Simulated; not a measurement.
Consider CrB2, space group P6/mmm.

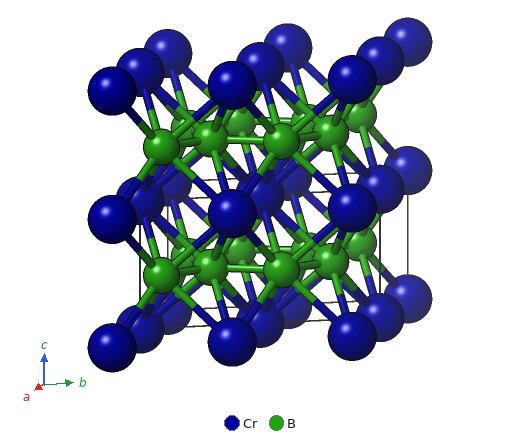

The structure (chromium blue, boron green). 2×1×2 cells are drawn. Some periodic images of atoms are drawn too.

```xyz
6
Lattice="2.9700 0.0000 0.0000 -2.9700 5.1442 0.0000 0.0000 0.0000 3.0700" Properties=species:S:1:pos:R:3 pbc="T T T"
Cr    0.0000    0.0000    0.0000
Cr   -1.4850    2.5721    0.0000
B     0.0000    1.7147    1.5350
B    -1.4850    4.2868    1.5350
B     1.4850    0.8574    1.5350
B     0.0000    3.4295    1.5350
```

Method: PBE; plane-wave spin-polarised DFT, collinear, PAW, self-consistent single point; PAW set soft_1. Settings: cutoff 420 eV, 12×6×12 k-mesh, Fermi-Dirac occupations, smearing width 0.05 eV, search for lower states off, initial order antiferro q=(0,1/2,0) +-, supercell matrix ([1, 0, 0], [0, 2, 0], [0, 0, 1]), start orbitals atoms, PAW set soft 1, starting moments 2.5 -2.5 0 0 0 0 μB. Functional: PBE. The cell is a database entry; whether it is the phase that this substance takes at low temperature was not checked, so the results belong to this structure alone. The program's own search for lower states was off in the run that this rests on.

Question: What does the calculation give for the site moment?

Opposed moments of equal size cancel, so the cell has no net moment. Symmetry leaves 2 kinds of site among the 6 atoms, and equivalent atoms carry values of equal size. Of the site moment by atom, the largest in size is -1.24 μB, on Cr2.

Site moment by atom:

```
atom  site moment (μB)
 Cr1              1.24
 Cr2             -1.24
  B3              0.01
  B4             -0.01
  B5             -0.01
  B6              0.01
```

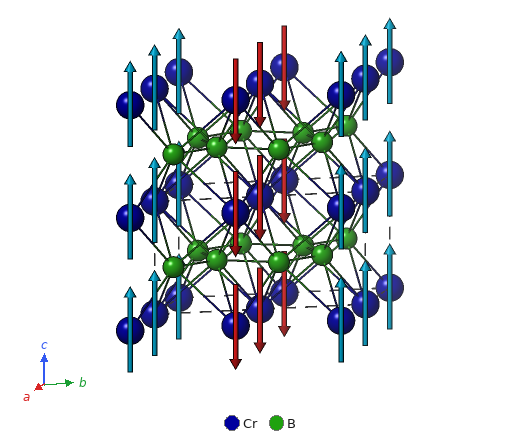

Site moment as arrows, the longest 1.24 μB. Up and down stand for the sign. Arrows give size and sign along the axis of quantisation, drawn up and down the page. The two directions have two colours. 2×1×2 cells are drawn.

Cost of the run (SCF, PBE, spin-polarised, CrB2, 6 atoms, k-mesh 12×6×12, cutoff 420 eV): 8.5 s of wall time on 4 threads of Intel Xeon Platinum 8488C (Sapphire Rapids), shared host.

[Logs and program files are shortened in this print: banners, set-up blocks, solver, clock and traceback lines can be left out without a mark of their own.]

[Logs are printed without paths, hosts, clocks, repeated set-up lines and the standing remarks that a program may print on its own settings, such as how far it seeks lower states.]

[Hosts, paths, dates, database ids (printed as entryN), source tags and the programs' standing remarks are cut or masked in the printed files.]

[Where a cell is said to come from a database of computed structures, the database is the Materials Project.]
